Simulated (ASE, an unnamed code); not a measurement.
# Settings and their price: void in P4S5 (90 atoms)

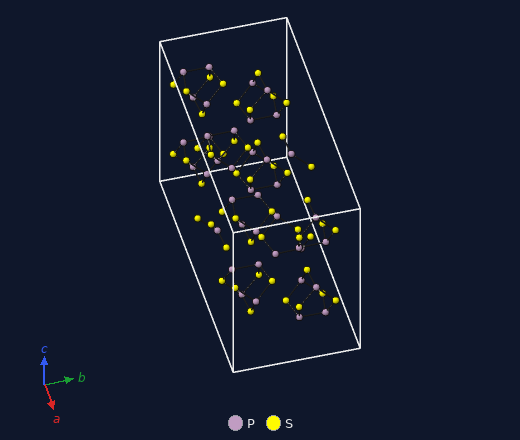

The cell (phosphorus pink, sulfur yellow).

The cell holds 90 atoms: 40 P and 50 S. Its edges and angles: a = 19.167 Å, b = 10.966 Å, c = 13.226 Å, α = 90.0°, β = 115.6°, γ = 90.0°. It derives from P4S5 (P2_1/m, COD entry), repeated 3×1×2. P2_1/m (COD entry) P4S5 (cell 6.389, 10.97, 6.613, 90, 115.7, 90), 3 x 1 x 2 conventional cells, the 8 P, 10 S nearest the centre removed; not relaxed, displaced by a Gaussian of 0.02 Å. Nearest the centre at fractional (0.533, 0.525, 0.521): P50 at 4.50 Å, P51 at 4.55 Å, S53 at 4.84 Å, S43 at 4.85 Å, S54 at 4.91 Å, P81 at 4.97 Å, S10 at 5.01 Å, S57 at 5.09 Å.

Geometry: as built.

Reference run: Kohn-Sham DFT, PBE, PAW (set soft_2), plane waves (unnamed code), cutoff 420 eV, Γ point, gaussian smearing of 0.025 eV.

- r.m.s. force component: 0.5496 eV/Å
- pressure: 0.9393 GPa
- spacing of highest filled and lowest empty level: 0.0172 eV
- SCF cycles: 21
- time: 40 s on 4 threads of Arm Neoverse V2, shared host

Q: Estimate how much each variant changes the results, and its time and memory.
- support functions high
- k-mesh 2×2×2
- functional revPBE
- dispersion D4

Each row is set against the plane-wave reference (Kohn-Sham DFT, PBE, PAW (set soft_2), plane waves; r.m.s. force component 0.550 eV/Å). Energies are set beside the reference only for runs with its functional, potentials and electron count. Times are for 4 threads of Arm Neoverse V2, shared host. The reference's time includes ELF and grids, which some other runs skip.

| run | Δ force, r.m.s. (meV/Å) | share of r.m.s. force (%) | Δ energy (meV/atom) | Δ pressure (GPa) | cycles | time | host memory (GiB) |
| --- | --- | --- | --- | --- | --- | --- | --- |
| reference | - | - | - | - | 21 | 40 s | 2.7 |
| support functions high | 0.149 | 0.027 | -0.335 | -0.0016 | 34 | 9.2 min | 6.5 |
| k-mesh 2×2×2 | 27.6 | 5.02 | -5.03 | -0.0859 | 23 | 7.2 min | 6.9 |
| functional revPBE | 24.0 | 4.36 | - | 1.07 | 21 | 38 s | 2.7 |
| dispersion D4 | 25.6 | 4.66 | - | -1.51 | 21 | 38 s | 2.7 |

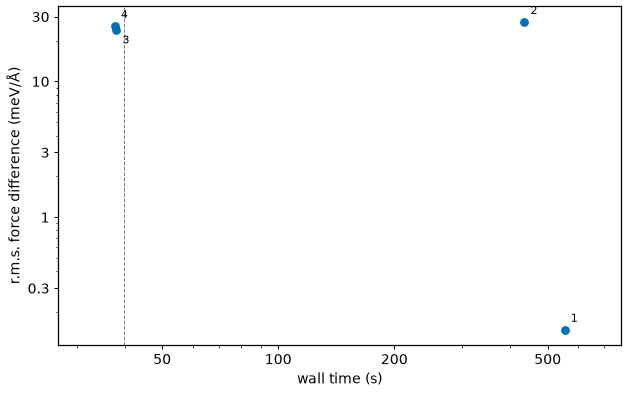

Force difference from the reference against wall time; the dashed line marks the reference's time. Points: 1 support functions high; 2 k-mesh 2×2×2; 3 functional revPBE; 4 dispersion D4.

Among the changes of functional, dispersion, potentials or spin set against this reference, dispersion D4 moves the forces most, by 26 meV/Å r.m.s. (4.7 %). Among numerical settings the force difference runs from 0.15 meV/Å (support functions high) to 28 meV/Å (k-mesh 2×2×2). The tighter setting k-mesh 2×2×2 moves forces by 5.0 %, so the reference isn't converged in that respect. At 90 atoms the run with support functions high takes roughly 14 times the time of plane waves (whose run also made extra analyses, so the like-for-like ratio is larger), in 34 SCF cycles against 21. Differences between support functions and plane waves include what basis error the plane-wave run still has. The main run has no spin polarisation, so any moments at edges, vacancies or dangling bonds can't form in it.

[Hosts, paths, dates, database ids (printed as entryN), source tags and the programs' standing remarks are cut or masked in the printed files.]
